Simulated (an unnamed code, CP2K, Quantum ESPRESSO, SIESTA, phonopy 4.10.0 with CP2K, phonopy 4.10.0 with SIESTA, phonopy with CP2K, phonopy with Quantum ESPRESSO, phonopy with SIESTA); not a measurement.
# NiTe2 (Melonite): modes at Γ in several programs, part 2 of 2

Is this structure of NiTe2 (Melonite) stable at the zone centre, and do the programs agree?

Quantum ESPRESSO 7.5; DFT LDA, scalar-relativistic, plane waves, JTH PAW pseudopotentials (first level; the others are named where they enter).

So far, highest optical zone-centre mode (no LO-TO term) (cm⁻¹): step 5 (from forces to phonons, Quantum ESPRESSO LDA (own cell)) 237.

The database entry behind the starting cell differs from later determinations by our own check (c about 0.7 % long), so it need not match the best structure at ambient conditions.

## (8) From forces to phonons, SIESTA LDA SZP (own cell)

Level of this step: DFT LDA, numerical atomic orbitals (SZP), PseudoDojo norm-conserving pseudopotentials converted to PSML (phonopy 4.10.0 with SIESTA).

File phonons.py:

```python
import numpy as np
import phonopy

ph = phonopy.load('phonopy_disp.yaml', produce_fc=False, is_nac=False)
f = np.load('forces.npy')
ph.forces = f - f.mean(axis=1, keepdims=True)
ph.produce_force_constants()
ph.symmetrize_force_constants()
ph.run_qpoints([[0, 0, 0]])
print('THz', np.round(ph.qpoints.frequencies[0], 3))
ph.set_irreps([0, 0, 0], degeneracy_tolerance=0.05)
ph.show_irreps()
```

Started as:

```sh
$ python phonons.py
```

The log of the run:

```text
THz [-0.     0.     0.     3.339  3.339  5.26   6.498  7.109  7.109]

-------------------------------
  Irreducible representations
-------------------------------
q-point: [0. 0. 0.]
Point group: -3m
Point group at q-point: -3m

Original rotation matrices:

     1         2         3         4         5         6
 --------  --------  --------  --------  --------  --------
  1  0  0  -1  0  0   0 -1  0   0  1  0  -1  1  0   1 -1  0
  0  1  0   0 -1  0   1 -1  0  -1  1  0  -1  0  0   1  0  0
  0  0  1   0  0 -1   0  0  1   0  0 -1   0  0  1   0  0 -1

     7         8         9        10        11        12
 --------  --------  --------  --------  --------  --------
  0  1  0   0 -1  0   1 -1  0  -1  1  0  -1  0  0   1  0  0
  1  0  0  -1  0  0   0 -1  0   0  1  0  -1  1  0   1 -1  0
  0  0 -1   0  0  1   0  0 -1   0  0  1   0  0 -1   0  0  1

Transformation matrix:

 1.000  0.000  0.000
 0.000  1.000  0.000
 0.000  0.000  1.000

Rotation matrices after transformation matrix:

     E         i        C3        S6        C3        S6
 --------  --------  --------  --------  --------  --------
  1  0  0  -1  0  0   0 -1  0   0  1  0  -1  1  0   1 -1  0
  0  1  0   0 -1  0   1 -1  0  -1  1  0  -1  0  0   1  0  0
  0  0  1   0  0 -1   0  0  1   0  0 -1   0  0  1   0  0 -1

    C2'       sgd       C2'       sgd       C2'       sgd
 --------  --------  --------  --------  --------  --------
  0  1  0   0 -1  0   1 -1  0  -1  1  0  -1  0  0   1  0  0
  1  0  0  -1  0  0   0 -1  0   0  1  0  -1  1  0   1 -1  0
  0  0 -1   0  0  1   0  0 -1   0  0  1   0  0 -1   0  0  1

Character table:

  1 (  -0.000): Not found. Try adjusting tolerance value in IRREPS.
    ( 3,   0.0) ( 3, 180.0) ( 0,   0.0) ( 0,   0.0) ( 0,   0.0) ( 0,   0.0)
    ( 1, 180.0) ( 1,   0.0) ( 1, 180.0) ( 1,   0.0) ( 1, 180.0) ( 1,   0.0)

  4 (   3.339): Eg
    ( 2,   0.0) ( 2,   0.0) ( 1, 180.0) ( 1, 180.0) ( 1, 180.0) ( 1, 180.0)
    ( 0,   0.0) ( 0,   0.0) ( 0,   0.0) ( 0,   0.0) ( 0,   0.0) ( 0,   0.0)

  6 (   5.260): A1g
    ( 1,   0.0) ( 1,   0.0) ( 1,   0.0) ( 1,   0.0) ( 1,   0.0) ( 1,   0.0)
    ( 1,   0.0) ( 1,   0.0) ( 1,   0.0) ( 1,   0.0) ( 1,   0.0) ( 1,   0.0)

  7 (   6.498): A2u
    ( 1,   0.0) ( 1, 180.0) ( 1,   0.0) ( 1, 180.0) ( 1,   0.0) ( 1, 180.0)
    ( 1, 180.0) ( 1,   0.0) ( 1, 180.0) ( 1,   0.0) ( 1, 180.0) ( 1,   0.0)

  8 (   7.109): Eu
    ( 2,   0.0) ( 2, 180.0) ( 1, 180.0) ( 1,   0.0) ( 1, 180.0) ( 1,   0.0)
    ( 0,   0.0) ( 0,   0.0) ( 0,   0.0) ( 0,   0.0) ( 0,   0.0) ( 0,   0.0)
```

Numbers from this step:

- highest optical zone-centre mode (no LO-TO term): 237.2 cm⁻¹
- lowest optical zone-centre mode: 111.4 cm⁻¹

No LO-TO term; unit eigenvectors of the mass-weighted matrix. Modes at Γ, with each element's share of the kinetic energy:

| mode | frequency (cm⁻¹) | Ni % | Te % |
| --- | --- | --- | --- |
| 1 | 0.0 | 19 | 81 |
| 2 | 0.0 | 19 | 81 |
| 3 | 0.0 | 19 | 81 |
| 4 | 111.4 | 0 | 100 |
| 5 | 111.4 | 0 | 100 |
| 6 | 175.4 | 0 | 100 |
| 7 | 216.8 | 81 | 19 |
| 8 | 237.2 | 81 | 19 |
| 9 | 237.2 | 81 | 19 |

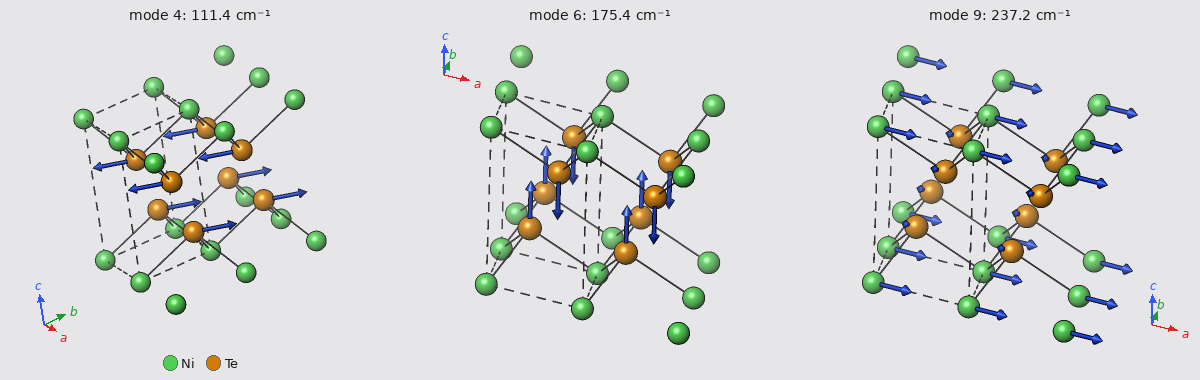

Displacement patterns of modes 4, 6 and 9 at Γ; arrows are exaggerated. Bonds to atoms that aren't drawn are left out. 2×2×1 cells are drawn. Some periodic images of atoms are drawn too.

The highest optical mode goes from 236.8 cm⁻¹ in the first level to 237.2 cm⁻¹, in a cell 0.3 % larger.

## (9) Side by side: Quantum ESPRESSO LDA JTH PAW 50 (own cell) and SIESTA LDA SZP (own cell)

Modes are matched by rank at each shared wavevector, so modes of unlike symmetry can be paired where their order differs.

Numbers from this step:

```yaml
root_mean_square_difference: 12.28 cm⁻¹
largest_difference: 20.2 cm⁻¹
```

Mode numbers are those of the first run; the acoustic modes at Γ are left out. Frequencies side by side, by row:

| q (reciprocal lattice) | mode | Quantum ESPRESSO LDA JTH PAW 50 (own cell) (cm⁻¹) | SIESTA LDA SZP (own cell) (cm⁻¹) |
| --- | --- | --- | --- |
| 0 0 0 | 4 | 95.66 | 111.4 |
| 0 0 0 | 5 | 95.66 | 111.4 |
| 0 0 0 | 6 | 155.2 | 175.4 |
| 0 0 0 | 7 | 218.5 | 216.8 |
| 0 0 0 | 8 | 236.8 | 237.2 |
| 0 0 0 | 9 | 236.8 | 237.2 |

The largest difference on the solved modes is 20.2 cm⁻¹, 8.5 % of the first level's highest frequency, between 155 and 175 cm⁻¹ as paired by rank.

## (10) Atoms to rest in the given cell, CP2K LDA DZVP-MOLOPT-SR-GTH

The cell is kept, and the atoms are brought to rest at this level, so that the force constants belong to its own geometry. Gaussian orbitals (DZVP-MOLOPT-SR-GTH) carry the states and a plane-wave grid the density; both limit the forces.

This step: DFT LDA, Gaussian and plane waves, DZVP-MOLOPT-SR-GTH basis, GTH pseudopotentials (CP2K 2026.2).

File relax.py:

```python
import os
import numpy as np
from ase.io import read, write
from ase.units import Rydberg
from ase.calculators.cp2k import CP2K
from ase.constraints import FixSymmetry
from ase.optimize import BFGS

INP = '''&FORCE_EVAL
 &DFT
  &XC
   &XC_FUNCTIONAL PADE
   &END
  &END
  &MGRID
   REL_CUTOFF 60
  &END
  &QS
   EPS_DEFAULT 1E-12
  &END
  &KPOINTS
   SCHEME MONKHORST-PACK 12 12 8
   GAMMA_CENTERED T
  &END
  &SCF
   EPS_SCF 2E-8
   SCF_GUESS ATOMIC
   ADDED_MOS 8
   &DIAGONALIZATION
   &END
   &MIXING
    METHOD BROYDEN_MIXING
    ALPHA 0.2
    NBUFFER 10
   &END
   &SMEAR
    METHOD FERMI_DIRAC
    ELECTRONIC_TEMPERATURE 1160
   &END
  &END
 &END
&END'''

def calculator(label):
    return CP2K(command='mpirun -n 4 cp2k.psmp -s', label=label, xc=None, basis_set='DZVP-MOLOPT-SR-GTH', basis_set_file='BASIS_MOLOPT',
                potential_file='GTH_POTENTIALS', pseudo_potential='GTH-PADE', cutoff=1200 * Rydberg, max_scf=200,
                stress_tensor=False, print_level='MEDIUM', inp=INP)

atoms = read('POSCAR')
atoms.set_constraint(FixSymmetry(atoms, symprec=1e-3))
atoms.calc = calculator('relax')
opt = BFGS(atoms, trajectory='relax.traj')
if not opt.run(fmax=0.002, steps=80):
    raise RuntimeError('relaxation not converged')
print('cell', atoms.cell.cellpar().round(4), 'volume per atom', round(atoms.get_volume() / len(atoms), 4))
```

File POSCAR:

```
Ni Te
 1.0000000000000000
     3.7995260855997230    0.0000000000000000    0.0000000000000000
    -1.8997630677998616    3.2904860980372503    0.0000000000000000
     0.0000000000000000    0.0000000000000000    5.0454089999999994
 Ni  Te 
   1   2
Direct
  0.0000000000000000  0.0000000000000000  0.0000000000000000
  0.3333333333333333  0.6666666666666666  0.2566604000000001
  0.6666666666666666  0.3333333333333333  0.7433396000000001
```

Started as:

```sh
$ python relax.py
```

The log of the run:

```text
[clock times left out]
Step          Energy          fmax
BFGS:    0    -5053.458035        0.001916
cell [  3.7995   3.7995   5.0454  90.      90.     120.    ] volume per atom 21.0264
```

Hardly anything moved in the relaxation; the energy changed by under 0.2 meV an atom.

Numbers from this step:

```yaml
volume_per_atom: 21.03 Å³
```

The free energy falls by 0.0 meV an atom, and the optimiser's largest gradient ends at 0.002 eV/Å.

## (11) Displaced cells, CP2K LDA DZVP-MOLOPT-SR-GTH

File forces.py:

```python
import os
import numpy as np
from ase.io import read, write
from ase.units import Rydberg
from ase.calculators.cp2k import CP2K
from glob import glob

INP = '''&FORCE_EVAL
 &DFT
  &XC
   &XC_FUNCTIONAL PADE
   &END
  &END
  &MGRID
   REL_CUTOFF 60
  &END
  &QS
   EPS_DEFAULT 1E-12
  &END
  &KPOINTS
   SCHEME MONKHORST-PACK 12 12 8
   GAMMA_CENTERED T
  &END
  &SCF
   EPS_SCF 2E-8
   SCF_GUESS ATOMIC
   ADDED_MOS 8
   &DIAGONALIZATION
   &END
   &MIXING
    METHOD BROYDEN_MIXING
    ALPHA 0.2
    NBUFFER 10
   &END
   &SMEAR
    METHOD FERMI_DIRAC
    ELECTRONIC_TEMPERATURE 1160
   &END
  &END
 &END
&END'''

def calculator(label):
    return CP2K(command='mpirun -n 4 cp2k.psmp -s', label=label, xc=None, basis_set='DZVP-MOLOPT-SR-GTH', basis_set_file='BASIS_MOLOPT',
                potential_file='GTH_POTENTIALS', pseudo_potential='GTH-PADE', cutoff=1200 * Rydberg, max_scf=200,
                stress_tensor=False, print_level='MEDIUM', inp=INP)

forces = []
for name in sorted(glob('POSCAR-*')):
    atoms = read(name, format='vasp')
    atoms.calc = calculator(name.replace('POSCAR', 'disp'))
    forces.append(atoms.get_forces())
    print(name, 'energy', round(atoms.get_potential_energy(), 6), 'eV  largest force', round(float(abs(forces[-1]).max()), 5), 'eV/A', flush=True)
    atoms.calc.close()
np.save('forces.npy', np.array(forces))
```

File POSCAR:

```
Ni Te
 1.0000000000000000
     3.7995260855997222    0.0000000000000000    0.0000000000000000
    -1.8997630177998612    3.2904861269047627    0.0000000000000000
     0.0000000000000000    0.0000000000000000    5.0454089999999994
 Ni  Te 
   1   2
Direct
  0.0000000000000000  0.0000000000000000  0.0000000000000000
  0.3333333333333333  0.6666666666666666  0.2566604000000001
  0.6666666666666666  0.3333333333333333  0.7433396000000001
```

File displace.py:

```python
import phonopy
from phonopy.interface.calculator import read_crystal_structure, write_supercells_with_displacements

cell, info = read_crystal_structure('POSCAR', interface_mode='vasp')
ph = phonopy.Phonopy(cell, supercell_matrix=[1, 1, 1], primitive_matrix='P')
ph.generate_displacements(distance=0.03)
write_supercells_with_displacements('vasp', ph.supercell, ph.supercells_with_displacements)
ph.save('phonopy_disp.yaml')
print(len(ph.supercells_with_displacements), 'displaced supercells of', len(ph.supercell), 'atoms')
```

Started as:

```sh
$ python displace.py
$ python forces.py
```

The log of the run:

```text
POSCAR-001 energy -5053.454104 eV  largest force 0.1966 eV/A
POSCAR-002 energy -5053.455131 eV  largest force 0.18434 eV/A
POSCAR-003 energy -5053.454898 eV  largest force 0.1977 eV/A
```

Worked out from the results:

```yaml
net_force_left_over_by_displaced_cell: 1.90e-4, 0, 0 eV/Å
```

The largest force components lie between 0.18 and 0.20 eV/Å.

## (12) From forces to phonons, CP2K LDA DZVP-MOLOPT-SR-GTH

phonons.py is that of step 8.

Started as:

```sh
$ python phonons.py
```

The log of the run:

```text
THz [-0.     0.     0.     2.846  2.846  4.762  6.483  6.999  6.999]

-------------------------------
  Irreducible representations
-------------------------------
q-point: [0. 0. 0.]
Point group: -3m
Point group at q-point: -3m

Original rotation matrices:

     1         2         3         4         5         6
 --------  --------  --------  --------  --------  --------
  1  0  0  -1  0  0   0 -1  0   0  1  0  -1  1  0   1 -1  0
  0  1  0   0 -1  0   1 -1  0  -1  1  0  -1  0  0   1  0  0
  0  0  1   0  0 -1   0  0  1   0  0 -1   0  0  1   0  0 -1

     7         8         9        10        11        12
 --------  --------  --------  --------  --------  --------
[...]
Transformation matrix:

 1.000 -0.000  0.000
 0.000  1.000  0.000
 0.000  0.000  1.000

Rotation matrices after transformation matrix:

     E         i        C3        S6        C3        S6
 --------  --------  --------  --------  --------  --------
[...]
C2'       sgd       C2'       sgd       C2'       sgd
 --------  --------  --------  --------  --------  --------
[...]
1  0  0  -1  0  0   0 -1  0   0  1  0  -1  1  0   1 -1  0
  0  0 -1   0  0  1   0  0 -1   0  0  1   0  0 -1   0  0  1

Character table:

  1 (  -0.000): Not found. Try adjusting tolerance value in IRREPS.
    ( 3,   0.0) ( 3, 180.0) ( 0,   0.0) ( 0,   0.0) ( 0,   0.0) ( 0,   0.0)
    ( 1, 180.0) ( 1,   0.0) ( 1, 180.0) ( 1,   0.0) ( 1, 180.0) ( 1,   0.0)

  4 (   2.846): Eg
    ( 2,   0.0) ( 2,   0.0) ( 1, 180.0) ( 1, 180.0) ( 1, 180.0) ( 1, 180.0)
[...]
6 (   4.762): A1g
[...]
7 (   6.483): A2u
[...]
8 (   6.999): Eu
    ( 2,   0.0) ( 2, 180.0) ( 1, 180.0) ( 1,   0.0) ( 1, 180.0) ( 1,   0.0)
    ( 0,   0.0) ( 0,   0.0) ( 0,   0.0) ( 0,   0.0) ( 0,   0.0) ( 0,   0.0)
```

Numbers from this step:

| Quantity | Value |
| --- | --- |
| highest optical zone-centre mode (no LO-TO term) | 233.5 cm⁻¹ |
| lowest optical zone-centre mode | 94.93 cm⁻¹ |

No LO-TO term; unit eigenvectors of the mass-weighted matrix. Modes at Γ, with each element's share of the kinetic energy:

| mode | frequency (cm⁻¹) | Ni % | Te % |
| --- | --- | --- | --- |
| 1 | 0.0 | 19 | 81 |
| 2 | 0.0 | 19 | 81 |
| 3 | 0.0 | 19 | 81 |
| 4 | 94.9 | 0 | 100 |
| 5 | 94.9 | 0 | 100 |
| 6 | 158.8 | 0 | 100 |
| 7 | 216.2 | 81 | 19 |
| 8 | 233.5 | 81 | 19 |
| 9 | 233.5 | 81 | 19 |

The highest optical mode goes from 237 cm⁻¹ in the first level to 233 cm⁻¹ in the same cell.

## (13) Side by side: Quantum ESPRESSO LDA JTH PAW 50 (own cell) and CP2K LDA DZVP-MOLOPT-SR-GTH 1200

Modes are paired by rank here, not by symmetry.

Numbers from this step:

| Quantity | Value |
| --- | --- |
| root-mean-square difference | 2.61 cm⁻¹ |
| largest difference | 3.58 cm⁻¹ |

Mode numbers are those of the first run; the acoustic modes at Γ are left out. Frequencies side by side, by row:

| q (reciprocal lattice) | mode | Quantum ESPRESSO LDA JTH PAW 50 (own cell) (cm⁻¹) | CP2K LDA DZVP-MOLOPT-SR-GTH 1200 (cm⁻¹) |
| --- | --- | --- | --- |
| 0 0 0 | 4 | 95.66 | 94.93 |
| 0 0 0 | 5 | 95.66 | 94.93 |
| 0 0 0 | 6 | 155.2 | 158.8 |
| 0 0 0 | 7 | 218.5 | 216.2 |
| 0 0 0 | 8 | 236.8 | 233.5 |
| 0 0 0 | 9 | 236.8 | 233.5 |

The largest difference on the solved modes is 3.6 cm⁻¹, 1.5 % of the first level's highest frequency, between 155 and 159 cm⁻¹ as paired by rank.

## (14) The ladder

Results are set side by side.

Optical modes at the zone centre, no LO-TO term. Levels:

| level | volume (Å³/atom) | highest (cm⁻¹) | median (cm⁻¹) | lowest optical (cm⁻¹) | imaginary modes |
| --- | --- | --- | --- | --- | --- |
| Quantum ESPRESSO LDA JTH PAW 50 (own cell) | 21.03 | 236.8 | 186.9 | 95.7 | 0 |
| SIESTA LDA SZP (own cell) | 21.09 | 237.2 | 196.1 | 111.4 | 0 |
| CP2K LDA DZVP-MOLOPT-SR-GTH 1200 | 21.03 | 233.5 | 187.5 | 94.9 | 0 |

The highest mode spans 233.5 to 237.2 cm⁻¹ over the rows.

## (15) Outcome

| Item | Value |
| --- | --- |
| space group after relaxation | P-3m1 |
| highest and lowest optical mode, Quantum ESPRESSO LDA JTH PAW 50 (own cell) | 237 and 96 cm⁻¹ |
| highest and lowest optical mode, SIESTA LDA SZP (own cell) | 237 and 111 cm⁻¹ |
| highest and lowest optical mode, CP2K LDA DZVP-MOLOPT-SR-GTH 1200 | 234 and 95 cm⁻¹ |
| highest optical zone-centre mode (no LO-TO term) (first level) | 236.8 cm⁻¹ |

In words: With Quantum ESPRESSO LDA the optical modes of NiTe2 (Melonite) at the zone centre run from 96 to 237 cm⁻¹, so it is stable at Γ. In the first level's cell, CP2K LDA DZVP-MOLOPT-SR-GTH 1200 misses Quantum ESPRESSO LDA JTH PAW 50 by 1.1 % of its highest frequency (root mean square). Each in its own relaxed cell, SIESTA LDA SZP misses Quantum ESPRESSO LDA JTH PAW 50 by 5.2 % of its highest frequency (root mean square). SIESTA LDA SZP (own cell) and CP2K LDA DZVP-MOLOPT-SR-GTH 1200 stand 5.0 % apart by the same measure. Where modes are paired by rank, a crossing of modes can hide larger changes than these shares show. No row of the table has an imaginary mode at the zone centre; other wavevectors were not solved. These are harmonic frequencies at zero temperature: anharmonic shifts and linewidths and thermal expansion are left out. Spin-orbit coupling is left out, which can matter for the heavy elements here. In a metal the frequencies hang on the k mesh and the smearing, most of all near Kohn anomalies. The runs are without spin polarisation, although the cell has an odd electron count or an open d or f shell, so a magnetic state was not tested. The unnamed code's run uses PAW files made for PBE under another functional. The electrons are smeared by 0.0999611 and 0.1 eV in the forces, which acts like an electron temperature; in a metal or semimetal, modes can move by several per cent with it and with the k mesh.

[Host names and launcher messages were left out of these logs when they were recorded.]

[Logs are printed without paths, hosts, clocks, repeated set-up lines and the standing remarks that a program may print on its own settings, such as how far it seeks lower states.]

[Hosts, paths, dates, database ids (printed as entryN), source tags and the programs' standing remarks are cut or masked in the printed files.]
